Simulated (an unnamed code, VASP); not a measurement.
# ZrSe2 in two plane-wave programs, part 2 of 2

Wanted: the spread between two codes on one cell, functional and k mesh.  The cell comes out of the VASP series on this material, whose earlier steps may have relaxed, scaled or displaced it; both programs get it as it stands.

VASP 6.6.1 and the unnamed code.

So far: Starting point; the unnamed code: band structure, HSE06.

## Step 3: VASP: band structure, HSE06

Level of this step: HSE06; plane waves and PAW (Zr_sv, Se) (VASP).

The same cell, functional, mesh and smearing now go to VASP, with its own data sets and cutoff.

Lines of VASP's logs that name or quote its potential files are left out.

The input, INCAR:

```
SYSTEM = ZrSe2
PREC = Accurate
ENCUT = 400
EDIFF = 1E-06
NELM = 100
ISMEAR = 0
SIGMA = 0.05
LREAL = .FALSE.
ALGO = Normal
LHFCALC = .TRUE.
AEXX = 0.25
GGA = PE
HFSCREEN = 0.2
LASPH = .TRUE.
NBANDS = 18
PRECFOCK = Fast
LORBIT = 11
LWAVE = .FALSE.
LCHARG = .FALSE.
KPAR = 2
```

The input, POSCAR:

```
ZrSe2
1.0
    3.7651855596      0.0000000000      0.0000000000
   -1.8825927798      3.2607463446      0.0000000000
    0.0000000000      0.0000000000      6.1426779831
Zr Se
1 2
Direct
    0.0000000000      0.0000000000      0.0000000000
    0.3333333333      0.6666666667      0.2594874620
    0.6666666667      0.3333333333      0.7405125380
```

The input, KPOINTS:

```
Automatic mesh
0
Gamma
4 4 3
0 0 0
```

The input, KPOINTS_OPT:

```
Line mode
6
Line-mode
Reciprocal
  0.00000000   0.00000000   0.00000000 GAMMA
  0.50000000   0.00000000   0.00000000 M

  0.50000000   0.00000000   0.00000000 M
  0.33333333   0.33333333   0.00000000 K

  0.33333333   0.33333333   0.00000000 K
  0.00000000   0.00000000   0.00000000 GAMMA

  0.00000000   0.00000000   0.00000000 GAMMA
  0.00000000   0.00000000   0.50000000 A

  0.00000000   0.00000000   0.50000000 A
  0.50000000   0.00000000   0.50000000 L

  0.50000000   0.00000000   0.50000000 L
  0.33333333   0.33333333   0.50000000 H

  0.33333333   0.33333333   0.50000000 H
  0.00000000   0.00000000   0.50000000 A

  0.50000000   0.00000000   0.50000000 L
  0.50000000   0.00000000   0.00000000 M

  0.33333333   0.33333333   0.00000000 K
  0.33333333   0.33333333   0.50000000 H
```

Potentials, in the order of the species: Zr_sv and Se (PBE family, release 64).

Command:

```bash
mpirun -np 2 vasp_std
```

Numbers of over 12 decimals in the logs are rounded to 6 here.

The program printed:

```text
[banner, memory and clock lines left out]
running    2 mpi-ranks, on    1 nodes
 distrk:  each k-point on    1 cores,    2 groups
 distr:  one band on    1 cores,    1 groups

 POSCAR found type information on POSCAR ZrSe
 POSCAR found :  2 types and       3 ions
 LDA part: xc-table for (Slater+PW92), standard interpolation
 found WAVECAR, reading the header
 POSCAR, INCAR and KPOINTS ok, starting setup
 FFT: planning ... GRIDC
 FFT: planning ... GRID_SOFT
 FFT: planning ... GRID
 reading WAVECAR
 the WAVECAR file was read successfully
 initial charge from wavefunction
 entering main loop
       N       E                     dE             d eps       ncg     rms          rms(c)
DAV:   1    -0.233441551513E+02   -0.23344E+02   -0.14292E+00   330   0.621E+00    0.278E+00
DAV:   2    -0.232998404159E+02    0.44315E-01   -0.11998E-01   330   0.252E+00    0.173E+00
DAV:   3    -0.233019439191E+02   -0.21035E-02   -0.49924E-02   386   0.112E+00    0.112E+00
DAV:   4    -0.233017586679E+02    0.18525E-03   -0.36178E-03   414   0.416E-01    0.645E-01
DAV:   5    -0.233012302877E+02    0.52838E-03   -0.22120E-03   358   0.256E-01    0.338E-01
DAV:   6    -0.233012738176E+02   -0.43530E-04   -0.33850E-04   376   0.987E-02    0.172E-01
DAV:   7    -0.233012395970E+02    0.34221E-04   -0.50044E-05   374   0.436E-02    0.989E-02
DAV:   8    -0.233012380995E+02    0.14975E-05   -0.17841E-05   400   0.252E-02    0.533E-02
DAV:   9    -0.233012373102E+02    0.78933E-06   -0.23741E-06   318   0.128E-02
   1 F= -.23301237E+02 E0= -.23301237E+02  d E =-.982253E-26
 Start KPOINTS_OPT (optional k-point list driver)
k-point batch [1-9\54]
       N       E                     dE             ncg
DAV:   1    -0.788991779421E+03   -0.53583E+04      324
DAV:   2    -0.232798231258E+04   -0.15390E+04      432
DAV:   3    -0.245205828120E+04   -0.12408E+03      512
DAV:   4    -0.245588146631E+04   -0.38232E+01      420
DAV:   5    -0.245601712221E+04   -0.13566E+00      500
DAV:   6    -0.245602200660E+04   -0.48844E-02      482
DAV:   7    -0.245602208921E+04   -0.82611E-04      514
DAV:   8    -0.245602209154E+04   -0.23297E-05      366
DAV:   9    -0.245602209162E+04   -0.77763E-07      360
[...]
k-point batch [46-54\54]
       N       E                     dE             ncg
DAV:   1    -0.966721289724E+03   -0.76175E+04      332
DAV:   2    -0.238467417360E+04   -0.14180E+04      390
DAV:   3    -0.249422584469E+04   -0.10955E+03      518
DAV:   4    -0.249807808032E+04   -0.38522E+01      432
DAV:   5    -0.249819135081E+04   -0.11327E+00      482
DAV:   6    -0.249819503678E+04   -0.36860E-02      482
DAV:   7    -0.249819510559E+04   -0.68804E-04      470
DAV:   8    -0.249819510662E+04   -0.10377E-05      356
DAV:   9    -0.249819510667E+04   -0.46042E-07      314
```

Hardware: 2 MPI ranks of Intel Xeon Platinum 8488C (Sapphire Rapids), shared host.

Parts of OUTCAR (step 3):

```text
ion  position               nearest neighbor table
   1  0.000  0.000  0.000-   2 2.70   3 2.70   3 2.70   2 2.70   3 2.70   2 2.70
   2  0.333  0.667  0.259-   1 2.70   1 2.70   1 2.70
   3  0.667  0.333  0.741-   1 2.70   1 2.70   1 2.70

  LATTYP: Found a hexagonal cell.
 ALAT       =     3.7651855596
 C/A-ratio  =     1.6314409704

 Subroutine GETGRP returns: Found 12 space group operations
 (whereof 12 operations were pure point group operations)

The static configuration has the point symmetry D_3d.

 Found      9 irreducible k-points:

   k-points           NKPTS =      9   k-points in BZ     NKDIM =     48   number of bands    NBANDS=     18

   dimension x,y,z NGX =    28 NGY =   28 NGZ =   40
   dimension x,y,z NGXF=    56 NGYF=   56 NGZF=   80

   ENCUT  =  400.0 eV  29.40 Ry    5.42 a.u.   6.14  6.14 10.02*2*pi/ulx,y,z

   NELECT =      24.0000    total number of electrons

 k-points in reciprocal lattice and weights: Automatic mesh
   0.00000000  0.00000000  0.00000000       0.021
   0.25000000  0.00000000  0.00000000       0.125
   0.50000000  0.00000000  0.00000000       0.062
   0.25000000  0.25000000  0.00000000       0.125
   0.00000000  0.00000000  0.33333333       0.042
   0.25000000  0.00000000  0.33333333       0.125
   0.00000000  0.25000000  0.33333333       0.125
   0.50000000  0.00000000  0.33333333       0.125
   0.25000000  0.25000000  0.33333333       0.250

  exchange ACFDT corr.  =         0.00000000  see jH, gK, PRB 81, 115126

 average (electrostatic) potential at core
       1 -75.4361       2 -49.3416       3 -49.3416

 E-fermi :   4.5131

 k-point     1 :       0.0000    0.0000    0.0000
  band No.  band energies     occupation
    ...
      8       1.1601      2.00000
      9       1.1601      2.00000
     10       4.0806      2.00000
     11       4.0806      2.00000
     12       4.1510      2.00000
     13       5.9127      0.00000
     14       5.9127      0.00000
     15       6.3093      0.00000
     16       9.0500      0.00000
     17       9.0500      0.00000
    ...

 k-point     2 :       0.2500    0.0000    0.0000
  band No.  band energies     occupation
    ...
      8       0.5541      2.00000
      9       1.0724      2.00000
     10       1.3783      2.00000
     11       2.9175      2.00000
     12       3.2960      2.00000
     13       5.5765      0.00000
     14       7.0541      0.00000
     15       7.1765      0.00000
     16       9.1958      0.00000
     17       9.3028      0.00000
    ...

 k-point     3 :       0.5000    0.0000    0.0000
  band No.  band energies     occupation
    ...
      8       0.7360      2.00000
      9       1.0769      2.00000
     10       1.3464      2.00000
     11       1.5510      2.00000
     12       2.5462      2.00000
     13       5.1840      0.00000
     14       7.6164      0.00000
     15       8.0515      0.00000
     16       9.7246      0.00000
     17      10.0323      0.00000
    ...

  energy-cutoff  :      400.00
  volume of cell :       75.42
      direct lattice vectors                 reciprocal lattice vectors
     3.765185560  0.000000000  0.000000000     0.265591160  0.153339128  0.000000000
    -1.882592780  3.260746345  0.000000000     0.000000000  0.306678255  0.000000000
     0.000000000  0.000000000  6.142677983     0.000000000  0.000000000  0.162795446

 POSITION                                       TOTAL-FORCE (eV/Angst)
 -----------------------------------------------------------------------------------
      0.00000      0.00000      0.00000         0.000000      0.000000      0.000000
     -0.00000      2.17383      1.59395         0.000000      0.000000     -0.367165
      1.88259      1.08692      4.54873        -0.000000      0.000000      0.367165
 -----------------------------------------------------------------------------------
    total drift:                               -0.000000      0.000000     -0.000000

  FREE ENERGIE OF THE ION-ELECTRON SYSTEM (eV)
  ---------------------------------------------------
  free  energy   TOTEN  =       -23.3012373102 eV

  energy  without entropy=      -23.3012373102  energy(sigma->0) =      -23.30123731

 total charge
# of ion       s       p       d       tot
------------------------------------------
    1        2.165   6.019   1.341   9.525
    2        1.474   2.459   0.028   3.961
    3        1.474   2.459   0.028   3.961
--------------------------------------------------
tot          5.112  10.937   1.398  17.447

[... 3 further parts left out ...]
```

## Step 4: Side by side

Known differences besides the PAW data sets themselves: exact exchange at q = 0 is treated differently, which shows on coarse meshes; VASP keeps PBE cores, the unnamed code makes them for the functional; the data sets hold 44 valence electrons in the unnamed code (default PAW (the set named soft_2) files) and 24 in VASP; the cutoff is 420 eV in the unnamed code and 400 eV in VASP; VASP takes a coarser grid for exact exchange (PRECFOCK = Fast). Total energies have different zeros and are not compared.

The two programs side by side:

```csv
quantity,unnamed code,VASP,difference
gap over the path points (eV),0.804,0.815,-0.011
```

Forces (eV/Å; atoms numbered as in POSCAR):

```csv
atom,"unnamed code x, y, z","VASP x, y, z"
Zr1,"0.000, 0.000, 0.000","0.000, 0.000, 0.000"
Se2,"0.000, 0.000, -0.350","0.000, 0.000, -0.367"
Se3,"0.000, 0.000, 0.350","0.000, 0.000, 0.367"
```

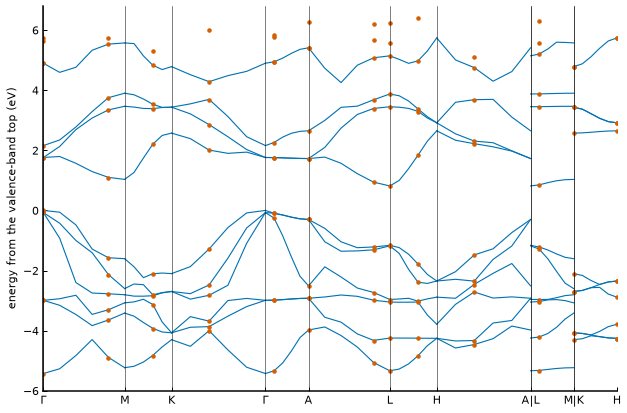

Bands from VASP (lines) and levels from the unnamed code (dots). Dots without a line are higher empty bands that the VASP plot leaves out.

Levels at points of the path, from each program's valence-band top (eV; 4 filled, then empty):

```csv
k (reciprocal lattice),unnamed code,VASP
0.000 0.000 0.000,-2.99 -0.07 -0.07 0.00 1.75 1.75 2.15,-2.99 -0.07 -0.07 0.00 1.76 1.76 2.16
0.400 0.000 0.000,-3.31 -2.78 -2.14 -1.57 1.09 3.34 3.75,-3.30 -2.77 -2.13 -1.57 1.10 3.35 3.75
0.400 0.200 0.000,-3.13 -2.85 -2.81 -2.11 2.20 3.38 3.53,-3.13 -2.84 -2.81 -2.11 2.20 3.39 3.53
0.200 0.200 0.000,-3.69 -2.83 -2.48 -1.29 2.00 2.85 3.69,-3.68 -2.82 -2.48 -1.28 2.01 2.86 3.70
0.000 0.000 0.100,-2.99 -0.25 -0.09 -0.09 1.75 1.75 2.25,-2.98 -0.25 -0.09 -0.09 1.76 1.76 2.26
0.000 0.000 0.500,-2.92 -2.52 -0.30 -0.30 1.72 1.72 2.64,-2.92 -2.51 -0.30 -0.30 1.73 1.73 2.65
0.400 0.000 0.500,-2.99 -2.74 -1.31 -1.22 0.93 3.39 3.68,-2.99 -2.73 -1.31 -1.22 0.94 3.39 3.68
0.500 0.000 0.500,-3.05 -2.97 -1.18 -1.16 0.80 3.44 3.87,-3.05 -2.96 -1.18 -1.16 0.81 3.45 3.88
0.400 0.200 0.500,-3.05 -3.03 -2.39 -1.79 1.83 3.29 3.37,-3.05 -3.02 -2.39 -1.78 1.84 3.30 3.38
0.200 0.200 0.500,-2.72 -2.46 -2.36 -1.48 2.21 2.30 3.68,-2.71 -2.46 -2.35 -1.48 2.22 2.31 3.69
```

The forces differ by 8.0 meV/Å r.m.s., which is 4.6 % of the r.m.s. force of 0.17 eV/Å (both taken over all components). Among the levels compared (up to four filled and three empty ones at each point), filled levels agree within 8 meV and empty ones within 11 meV.

## Step 5: Results

```json
{"difference in gap over the path points (band structure, HSE06)": "-0.011 eV", "r.m.s. force difference (band structure, HSE06)": "8 meV/Å"}
```

In words: The r.m.s. force difference is 8 meV/Å (band structure, HSE06), within the 12 meV/Å picked in this series as the mark of a large difference. How closely two codes agree says nothing of how well the functional describes the real material.

[Lines on the potential files, build, host, timing and source positions are cut from VASP's logs without a mark.]

[Logs are printed without paths, hosts, clocks, repeated set-up lines and the standing remarks that a program may print on its own settings, such as how far it seeks lower states.]

[Hosts, paths, dates, database ids (printed as entryN), source tags and the programs' standing remarks are cut or masked in the printed files.]
